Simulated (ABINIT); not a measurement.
# A GW chain in ABINIT: SnS2 (Berndtite-2T), part 2 of 3

How does a plane-wave GW calculation on SnS2 (Berndtite-2T) run from the first input to the gap?

ABINIT 10.8.3; PBE and many-body steps on it, plane waves. Known limits of the many-body steps: not at the basis limit; no spin-orbit coupling; coarse k mesh.

So far. Step 2 (Ground state): The gap is indirect, with the least direct gap 0.49 eV higher.

The database entry behind the starting cell differs from later determinations by our own check (c about 0.5 % short), so it need not match the best structure at ambient conditions.

### 3. Bands along the symmetry lines

Level of this step: DFT, PBE, plane waves, norm-conserving pseudopotentials (ABINIT).

The cheap functional maps the bands first; the places of the edges decide which points the dearer methods must see.

Contents of run.abi:

```
acell 3*1.0 Angstrom
rprim 
  3.639000000016 -0.000000000004 0.000000000000
  -1.819500000005 3.151466444388 0.000000000000
  0.000000000000 0.000000000000 5.868000000000
ntypat 2
znucl 50 16
natom 3
typat 1 2 2
xred 
  0.000000000000 0.000000000000 0.000000000000
  0.333333333333 0.666666666667 0.250000000000
  0.666666666667 0.333333333333 0.750000000000
pp_dirpath "pseudos"
pseudos "Sn.upf, S.upf"
ecut 38
iscf -2
irdden 1
kptopt 0
nkpt 75
kpt 
  0.00000000 0.00000000 0.00000000
  0.06250000 0.00000000 0.00000000
  0.12500000 0.00000000 0.00000000
  0.18750000 0.00000000 0.00000000
  0.25000000 0.00000000 0.00000000
  0.31250000 0.00000000 0.00000000
  0.37500000 0.00000000 0.00000000
  0.43750000 0.00000000 0.00000000
  0.50000000 0.00000000 0.00000000
  0.47916667 0.04166667 0.00000000
  0.45833333 0.08333333 0.00000000
  0.43750000 0.12500000 0.00000000
  0.41666666 0.16666666 0.00000000
  0.39583333 0.20833333 0.00000000
  0.37500000 0.25000000 0.00000000
  0.35416666 0.29166666 0.00000000
  0.33333333 0.33333333 0.00000000
  0.29166666 0.29166666 0.00000000
  0.25000000 0.25000000 0.00000000
  0.20833333 0.20833333 0.00000000
  0.16666666 0.16666666 0.00000000
  0.12500000 0.12500000 0.00000000
  0.08333333 0.08333333 0.00000000
  0.04166667 0.04166667 0.00000000
  0.00000000 0.00000000 0.00000000
  0.00000000 0.00000000 0.06250000
  0.00000000 0.00000000 0.12500000
  0.00000000 0.00000000 0.18750000
  0.00000000 0.00000000 0.25000000
  0.00000000 0.00000000 0.31250000
  0.00000000 0.00000000 0.37500000
  0.00000000 0.00000000 0.43750000
  0.00000000 0.00000000 0.50000000
  0.06250000 0.00000000 0.50000000
  0.12500000 0.00000000 0.50000000
  0.18750000 0.00000000 0.50000000
  0.25000000 0.00000000 0.50000000
  0.31250000 0.00000000 0.50000000
  0.37500000 0.00000000 0.50000000
  0.43750000 0.00000000 0.50000000
  0.50000000 0.00000000 0.50000000
  0.47916667 0.04166667 0.50000000
  0.45833333 0.08333333 0.50000000
  0.43750000 0.12500000 0.50000000
  0.41666666 0.16666666 0.50000000
  0.39583333 0.20833333 0.50000000
  0.37500000 0.25000000 0.50000000
  0.35416666 0.29166666 0.50000000
  0.33333333 0.33333333 0.50000000
  0.29166666 0.29166666 0.50000000
  0.25000000 0.25000000 0.50000000
  0.20833333 0.20833333 0.50000000
  0.16666666 0.16666666 0.50000000
  0.12500000 0.12500000 0.50000000
  0.08333333 0.08333333 0.50000000
  0.04166667 0.04166667 0.50000000
  0.00000000 0.00000000 0.50000000
  0.50000000 0.00000000 0.50000000
  0.50000000 0.00000000 0.43750000
  0.50000000 0.00000000 0.37500000
  0.50000000 0.00000000 0.31250000
  0.50000000 0.00000000 0.25000000
  0.50000000 0.00000000 0.18750000
  0.50000000 0.00000000 0.12500000
  0.50000000 0.00000000 0.06250000
  0.50000000 0.00000000 0.00000000
  0.33333333 0.33333333 0.50000000
  0.33333333 0.33333333 0.43750000
  0.33333333 0.33333333 0.37500000
  0.33333333 0.33333333 0.31250000
  0.33333333 0.33333333 0.25000000
  0.33333333 0.33333333 0.18750000
  0.33333333 0.33333333 0.12500000
  0.33333333 0.33333333 0.06250000
  0.33333333 0.33333333 0.00000000
istwfk *1
nband 27
nbdbuf 5
tolwfr 1e-07
nstep 50
prtwf 0
prtvol 0
indata_prefix "in"
outdata_prefix "out"
tmpdata_prefix "tmp"
```

Command:

```console
$ OMP_NUM_THREADS=1 mpirun -n 8 abinit run.abi > log
```

Numbers of over 12 decimals in the logs are rounded to 6 here.

Log:

```text
.Version 10.8.3 of ABINIT. v10.8.2 released Aug 2026.

 Symmetries : space group P-3 m 1 (#164); Bravais hP (primitive hexag.)
[... echo of the input left out ...]
== DATASET  1 ==================================================================
-   mpi_nproc: 8, omp_nthreads: 1 (-1 if OMP is not activated)

--- !DatasetInfo
iteration_state: {dtset: 1, }
dimensions: {natom: 3, nkpt: 75, mband: 27, nsppol: 1, nspinor: 1, nspden: 1, mpw: 5155, }
cutoff_energies: {ecut:  38.0, pawecutdg:  -1.0, }
electrons: {nelect:   3.40000000E+01, charge:   0.00000000E+00, occopt:   1.00000000E+00, tsmear:   1.00000000E-02, }

 Real(R)+Recip(G) space primitive vectors, cartesian coordinates (Bohr,Bohr^-1):
 R(1)=  6.8767134  0.0000000  0.0000000  G(1)=  0.1454183  0.0839573  0.0000000
 R(2)= -3.4383567  5.9554085  0.0000000  G(2)=  0.0000000  0.1679146  0.0000000
 R(3)=  0.0000000  0.0000000 11.0889129  G(3)=  0.0000000  0.0000000  0.0901802
 Unit cell volume ucvol=  4.5413131E+02 bohr^3
 Angles (23,13,12)=  9.00000000E+01  9.00000000E+01  1.20000000E+02 degrees

 getcut: wavevector=  0.0000  0.0000  0.0000  ngfft=  40  40  64
         ecut(hartree)=     38.000   => boxcut(ratio)=   2.07986

--- Pseudopotential description ------------------------------------------------
- Sn Generated using ONCVPSP code by D. R. Hamann
- 50.00000  22.00000  171031                  znucl, zion, pspdat
12 -101130 2 -1 1628                          pspcod,pspxc,lmax,lloc,mmax
     nproj     2     2     2
  pspatm : epsatm=   27.31087254
         --- l  ekb(1:nproj) -->
             0    9.701792   -0.671203
             1    4.046855   -0.266328
             2   -2.346641   -0.600143
 pspatm: atomic psp has been read  and splines computed

- S Generated using ONCVPSP code by D. R. Hamann
- 16.00000   6.00000  220131                  znucl, zion, pspdat
12 -101130 2 -1 1148                          pspcod,pspxc,lmax,lloc,mmax
     nproj     2     2     2
  pspatm : epsatm=    9.04179067
         --- l  ekb(1:nproj) -->
[...]
pspatm: atomic psp has been read  and splines computed

--------------------------------------------------------------------------------

================================================================================
 prteigrs : about to open file out_EIG
 Non-SCF case, kpt    1 (  0.00000  0.00000  0.00000), residuals and eigenvalues=
  5.11E-08  1.97E-08  2.78E-08  1.70E-08  4.43E-08  5.50E-08  1.46E-08  2.35E-08
  7.52E-08  7.55E-08  3.18E-08  4.18E-08  5.52E-08  8.08E-08  4.82E-08  9.22E-08
  8.26E-08  1.98E-08  5.00E-08  2.28E-08  5.09E-08  3.55E-08  8.38E-08  5.07E-07
[...]
-4.5623E+00 -2.9370E+00 -2.9370E+00 -2.9367E+00 -5.9303E-01 -5.9303E-01
 -5.9136E-01 -5.9033E-01 -5.9033E-01 -3.3160E-01 -2.5474E-01 -2.9832E-02
  1.5448E-01  1.5448E-01  1.6447E-01  1.6447E-01  1.7866E-01  2.5094E-01
[...]
Non-SCF case, kpt    2 (  0.06250  0.00000  0.00000), residuals and eigenvalues=
[...]
Non-SCF case, kpt    3 (  0.12500  0.00000  0.00000), residuals and eigenvalues=
[...]
Non-SCF case, kpt   74 (  0.33333  0.33333  0.06250), residuals and eigenvalues=
[...]
Non-SCF case, kpt   75 (  0.33333  0.33333  0.00000), residuals and eigenvalues=
[...]
4.6459E-02  4.6459E-02  5.9217E-02  1.2602E-01  1.2602E-01  2.5344E-01
  4.3554E-01  4.3554E-01  4.6356E-01  4.6775E-01  5.0692E-01  5.0692E-01
[...]
--- !ResultsGS
iteration_state: {dtset: 1, }
comment   : Summary of ground state results
lattice_vectors:
- [  6.8767134,  -0.0000000,   0.0000000, ]
- [ -3.4383567,   5.9554085,   0.0000000, ]
- [  0.0000000,   0.0000000,  11.0889129, ]
lattice_lengths: [   6.87671,    6.87671,   11.08891, ]
lattice_angles: [ 90.000,  90.000, 120.000, ] # degrees, (23, 13, 12)
lattice_volume:   4.5413131E+02
convergence: {deltae:  0.000E+00, res2:  0.000E+00, residm:  9.951E-08, diffor:  0.000E+00, }
etotal    :  -2.43608558E+02
entropy   :   0.00000000E+00
fermie    :   1.78658555E-01
cartesian_stress_tensor: null
pressure_GPa: null
xred      :
- [  0.0000E+00,   0.0000E+00,   0.0000E+00, Sn]
- [  3.3333E-01,   6.6667E-01,   2.5000E-01,  S]
- [  6.6667E-01,   3.3333E-01,   7.5000E-01,  S]
cartesian_forces: null
force_length_stats: {min: null, max: null, mean: null, }

 Integrated electronic density in atomic spheres:
 ------------------------------------------------
 Atom  Sphere_radius  Integrated_density
[...]
================================================================================

 ----iterations are completed or convergence reached----

 Mean square residual over all n,k,spin=   45.468E-09; max=  99.511E-09
 reduced coordinates (array xred) for    3 atoms
[...]
cartesian coordinates (angstrom) at end:
    1      0.000000     0.000000     0.000000
    2      2e-12     2.100978     1.467000
    3      1.819500     1.050489     4.401000
 length scales=  1.889726125908  1.889726125908  1.889726125908 bohr
              =  1.000000000000  1.000000000000  1.000000000000 angstroms
 prteigrs : about to open file out_EIG
 Eigenvalues (hartree) for nkpt=  75  k points:
 kpt#   1, nband= 27, wtk=  1.00000, kpt=  0.0000  0.0000  0.0000 (reduced coord)
[...]
kpt#   2, nband= 27, wtk=  1.00000, kpt=  0.0625  0.0000  0.0000 (reduced coord)
[...]
kpt#   3, nband= 27, wtk=  1.00000, kpt=  0.1250  0.0000  0.0000 (reduced coord)
[...]
kpt#  74, nband= 27, wtk=  1.00000, kpt=  0.3333  0.3333  0.0625 (reduced coord)
[...]
0.63900    0.64227    0.66413
 kpt#  75, nband= 27, wtk=  1.00000, kpt=  0.3333  0.3333  0.0000 (reduced coord)
[...]
-0.58937   -0.23905   -0.23905   -0.08691    0.04646    0.04646    0.05922    0.12602
   0.12602    0.25344    0.43554    0.43554    0.46356    0.46775    0.50692    0.50692
   0.63978    0.63991    0.65450

== END DATASET(S) ==============================================================
================================================================================

 -outvars: echo values of variables after computation  --------
            nband          27
             nkpt          75
          spgroup         164
 [... the other variables as echoed above ...]

 Calculation completed.
```

Elapsed: 18 s, on 8 MPI ranks of Arm Neoverse V2, shared host; peak memory 0.67 GiB; 2.3 min of CPU time.

Numbers from this step:

| Quantity | Value |
| --- | --- |
| gap | 1.418 eV |
| k of the valence top | 0.0417, 0.0417, 0 |
| k of the conduction bottom | 0.5, 0, 0.3125 |
| least direct gap | 1.946 eV |

The gap is 1.418 eV, −0.043 eV from the run before at this level.

The electronic bands at the labelled points (eV, zero at the top of the highest filled band):

```tsv
point	band 14	band 15	band 16	band 17	band 18	band 19	band 20	band 21
Γ	-0.67	-0.39	-0.39	-0.01	1.96	3.65	5.43	5.43
M	-2.78	-2.59	-1.06	-0.32	1.71	4.47	5.91	6.11
K	-3.61	-3.26	-1.44	-1.44	2.03	6.98	6.98	7.74
Γ	-0.67	-0.39	-0.39	-0.01	1.96	3.65	5.43	5.43
A	-0.75	-0.75	-0.25	-0.25	3.12	3.73	5.16	5.16
L	-2.43	-1.84	-0.76	-0.67	1.49	4.69	5.53	6.35
H	-4.13	-3.64	-0.37	-0.37	3.07	5.36	5.36	7.09
A	-0.75	-0.75	-0.25	-0.25	3.12	3.73	5.16	5.16
jump to L	-2.43	-1.84	-0.76	-0.67	1.49	4.69	5.53	6.35
M	-2.78	-2.59	-1.06	-0.32	1.71	4.47	5.91	6.11
jump to H	-4.13	-3.64	-0.37	-0.37	3.07	5.36	5.36	7.09
K	-3.61	-3.26	-1.44	-1.44	2.03	6.98	6.98	7.74
```

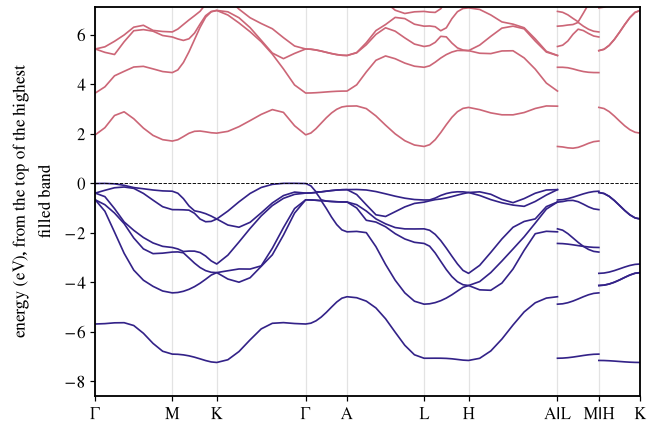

Electronic bands along the path; lines of filled and empty bands in two colours.

### 4. Empty states on the mesh, 3×3×2 mesh, 819 bands

The sums over transitions need many empty states on a uniform mesh; this step solves for them.

Contents of run.abi:

```
acell 3*1.0 Angstrom
rprim 
  3.639000000016 -0.000000000004 0.000000000000
  -1.819500000005 3.151466444388 0.000000000000
  0.000000000000 0.000000000000 5.868000000000
ntypat 2
znucl 50 16
natom 3
typat 1 2 2
xred 
  0.000000000000 0.000000000000 0.000000000000
  0.333333333333 0.666666666667 0.250000000000
  0.666666666667 0.333333333333 0.750000000000
pp_dirpath "pseudos"
pseudos "Sn.upf, S.upf"
ecut 38
ngkpt 3 3 2
nshiftk 1
shiftk 0 0 0
kptopt 1
chksymbreak 0
irdden 1
istwfk *1
nband 819
prtvol 0
optdriver 6
gwr_task "HDIAGO"
paral_kgb 0
occopt 1
indata_prefix "in"
outdata_prefix "out"
tmpdata_prefix "tmp"
```

Log:

```text
[banner, memory and clock lines left out]
.Version 10.8.3 of ABINIT. v10.8.2 released Aug 2026.

 Symmetries : space group P-3 m 1 (#164); Bravais hP (primitive hexag.)
[... echo of the input left out ...]
== DATASET  1 ==================================================================
-   mpi_nproc: 8, omp_nthreads: 1 (-1 if OMP is not activated)

--- !DatasetInfo
iteration_state: {dtset: 1, }
dimensions: {natom: 3, nkpt: 6, mband: 819, nsppol: 1, nspinor: 1, nspden: 1, mpw: 5155, }
cutoff_energies: {ecut:  38.0, pawecutdg:  -1.0, }
electrons: {nelect:   3.40000000E+01, charge:   0.00000000E+00, occopt:   1.00000000E+00, tsmear:   1.00000000E-02, }

.Using double precision arithmetic; gwpc =  8

- Reading GS density from: in_DEN

--- Pseudopotential description ------------------------------------------------
- Sn Generated using ONCVPSP code by D. R. Hamann
- 50.00000  22.00000  171031                  znucl, zion, pspdat
12 -101130 2 -1 1628                          pspcod,pspxc,lmax,lloc,mmax
     nproj     2     2     2
  pspatm : epsatm=   27.31087254
         --- l  ekb(1:nproj) -->
             0    9.701792   -0.671203
             1    4.046855   -0.266328
             2   -2.346641   -0.600143
 pspatm: atomic psp has been read  and splines computed

- S Generated using ONCVPSP code by D. R. Hamann
- 16.00000   6.00000  220131                  znucl, zion, pspdat
12 -101130 2 -1 1148                          pspcod,pspxc,lmax,lloc,mmax
     nproj     2     2     2
  pspatm : epsatm=    9.04179067
         --- l  ekb(1:nproj) -->
             0    6.774234    0.542270
             1    3.022426    0.737017
             2   -5.033160   -1.531047
 pspatm: atomic psp has been read  and splines computed

   1.54341143E+03                                ecore*ucvol(ha*bohr**3)

 Total charge density [el/Bohr^3]
)     Maximum=    3.3225E+00  at reduced coord.    0.9500    0.9000    0.9844
)     Minimum=    1.3347E-03  at reduced coord.    0.0000    0.0000    0.5000
   Integrated=    3.4000E+01

 === KS gaps after direct diagonalization ===
 Indirect band gap semiconductor
 Fundamental gap:     1.903 (eV)
   VBM:     4.862 (eV) at k: [ 0.0000E+00,  0.0000E+00,  0.0000E+00]
   CBM:     6.765 (eV) at k: [ 3.3333E-01,  0.0000E+00,  5.0000E-01]
 Direct gap:         1.967 (eV) at k: [ 0.0000E+00,  0.0000E+00,  0.0000E+00]

== END DATASET(S) ==============================================================

 -outvars: echo values of variables after computation  --------
           etotal      0.0000000000E+00
            nband         819
             nkpt           6
          spgroup         164
 [... the other variables as echoed above ...]

 Calculation completed.
```

The job ended after 85 s (8 MPI ranks; peak memory 11 GiB).

Numbers from this step:

```yaml
gap: 1.903 eV
k_of_the_valence_top: 0, 0, 0
k_of_the_conduction_bottom: 0.3333, 0, 0.5
least_direct_gap: 1.967 eV
k_points_computed: 6
lowest_point_of_the_top_converged_band_above_the_valence_top: 287.2309 eV
```

On this mesh the gap is 1.903 eV. The earlier step found 1.461 eV, so this mesh misses an edge.

### 5. Screening, 3×3×2 mesh, 811 bands, screening to 375.5 eV

The RPA dielectric matrix is built and inverted for each q.

This step: RPA screening on PBE, plane waves, norm-conserving pseudopotentials.

run.abi: that of step 4 with these lines changed.

```diff
@@ -21,10 +21,11 @@
 chksymbreak 0
-irdden 1
 istwfk *1
-nband 819
-prtvol 0
-optdriver 6
-gwr_task "HDIAGO"
-paral_kgb 0
 occopt 1
+irdwfk 1
+optdriver 3
+nband 811
+ecuteps 13.8
+inclvkb 2
+awtr 1
+symchi 1
 indata_prefix "in"
```

Log:

```text
.Version 10.8.3 of ABINIT. v10.8.2 released Aug 2026.

 Symmetries : space group P-3 m 1 (#164); Bravais hP (primitive hexag.)
[... echo of the input left out ...]
== DATASET  1 ==================================================================
-   mpi_nproc: 8, omp_nthreads: 1 (-1 if OMP is not activated)

--- !DatasetInfo
iteration_state: {dtset: 1, }
dimensions: {natom: 3, nkpt: 6, mband: 811, nsppol: 1, nspinor: 1, nspden: 1, mpw: 5155, }
cutoff_energies: {ecut:  38.0, pawecutdg:  -1.0, }
electrons: {nelect:   3.40000000E+01, charge:   0.00000000E+00, occopt:   1.00000000E+00, tsmear:   1.00000000E-02, }

 SCREENING: Calculation of the susceptibility and dielectric matrices

 Based on a program developped by R.W. Godby, V. Olevano, G. Onida, and L. Reining.
 Incorporated in ABINIT by V. Olevano, G.-M. Rignanese, and M. Torrent.
.Using double precision arithmetic ; gwpc =  8

[... cell and pseudopotentials left out ...]
--------------------------------------------------------------------------------

 ==== K-mesh for the wavefunctions ====
 Number of points in the irreducible wedge :     6
[... list of points left out ...]
 Together with 12 symmetry operations and time-reversal symmetry
 yields    18 points in the full Brillouin Zone.

 ==== Q-mesh for the screening function ====
 Number of points in the irreducible wedge :     6
[... list of points left out ...]
 Together with 12 symmetry operations and time-reversal symmetry
 yields    18 points in the full Brillouin Zone.

 setmesh: FFT mesh size selected  =    27x   27x   50
          total number of points  =        36450

 vcoul_init : cutoff-mode = AUXILIARY_FUNCTION
 q-points for optical limit:   1
     1)      0.000010    0.000020    0.000030

- screening: taking advantage of time-reversal symmetry
- Maximum band index for partially occupied states nbvw = 17
- Remaining bands to be divided among processors   nbcw = 794
- Number of bands treated by each node ~99

 Number of electrons calculated from density =   34.0000; Expected =   34.0000
 average of density, n =  0.074868
 r_s =    1.4719
 omega_plasma =   26.3939 [eV]

 calculating chi0 at frequencies [eV] :
  1    0.000000E+00    0.000000E+00
  2    0.000000E+00    2.639395E+01

--------------------------------------------------------------------------------
  q-point number  1        q = ( 0.000000, 0.000000, 0.000000) [r.l.u.]
--------------------------------------------------------------------------------
[... chi0 elements left out ...]
 For q-point:  0.000010 0.000020 0.000030
  dielectric constant =  11.0327
  dielectric constant without local fields =  12.8477

  Average fulfillment of the sum rule on Im[epsilon] for q-point    1 :     96.64  [%]
[... wings left out ...]
  q-point number  2        q = ( 0.333333, 0.000000, 0.000000) [r.l.u.]
--------------------------------------------------------------------------------
[... chi0 elements left out ...]
  Average fulfillment of the sum rule on Im[epsilon] for q-point    2 :     97.60  [%]

 [... 4 further q-points ...]
```

Run time: 5.3 min. Hardware: 8 MPI ranks; peak memory 4.8 GiB; 43 min of CPU time.

This step gave:

```yaml
eps_infinity_with_local_fields_on_this_mesh_along_the_program_s_q_direction: 11.03
the_same_without_local_fields: 12.85
plasma_frequency: 26.39 eV
plane_waves_in_the_screening_matrix: 1099
```

Local fields lower ε∞ by 14 %. On a Γ-centred mesh this coarse the value itself is usually too large, while a short band sum pulls it down.

(Part 2 of 3 ends here.)

[Paths, hosts, dates, memory and timing lines, banners, echoed tables and standing remarks are left out of the program output.]

[Logs are printed without paths, hosts, clocks, repeated set-up lines and the standing remarks that a program may print on its own settings, such as how far it seeks lower states.]

[Runs of the session that timed out or met a known fault of the program may be left out.]

[Hosts, paths, dates, database ids (printed as entryN), source tags and the programs' standing remarks are cut or masked in the printed files.]

[G0W0 gaps are taken among the corrected bands and points alone; a level outside them can change the order at an edge.]

[Where the unnamed code stands beside ABINIT at settings called matched, ABINIT's density can come from a denser mesh and the files from another edition; pairs whose starting gaps differed by over 0.03 eV were left out, so agreement reads better than it is.]
